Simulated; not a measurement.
# RbLiCO₃: projected density of states

RbLiCO₃, monoclinic, space group P2₁/c (No. 14), with a = 6.849 Å, b = 7.162 Å, c = 7.748 Å and β = 118.3°. Calculated with the RPBE functional (a plane-wave cutoff of 420 eV and 4 × 4 × 4 k-points); the density of states was taken on 6 × 6 × 6 k-points. The curves are smoothed (Gaussian, σ = 0.1 eV). Zero is the top of the valence band. Much of the empty weight without a curve is what the projection leaves unassigned; part of that should be Rb 4d, which it lacks.

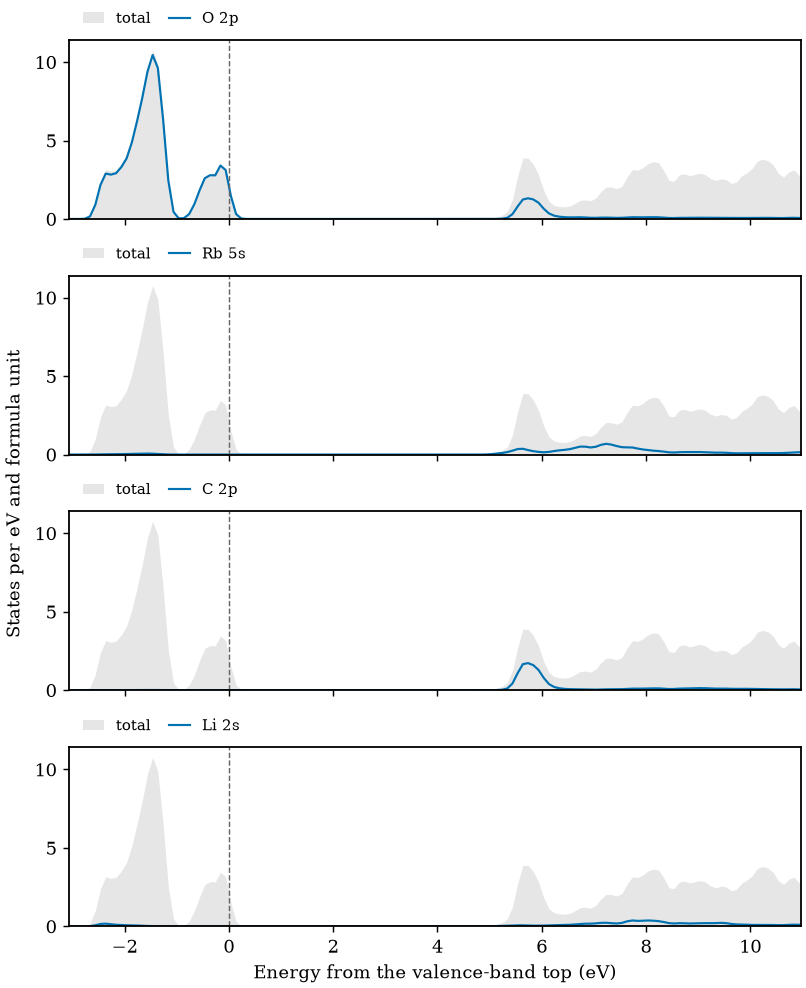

At the top of the valence band, within 1 eV of its edge, the states are almost purely O 2p (98 %). The gap is 5.0 eV wide. Two groups of filled states stand apart in the plot, 0.6 eV from each other: 2 electrons per formula unit between −0.7 and 0.0 eV (O 2p leads) and 8 electrons per formula unit between −2.5 and −1.3 eV (O 2p leads).

RPBE as a rule gives too small a gap.

Run time: 91 s on 4 threads of Arm Neoverse V2, shared host (SCF, bands and DOS, RPBE, RbLiCO3, 24 atoms, k-mesh 4×4×4, cutoff 420 eV, dense mesh 6×6×6).
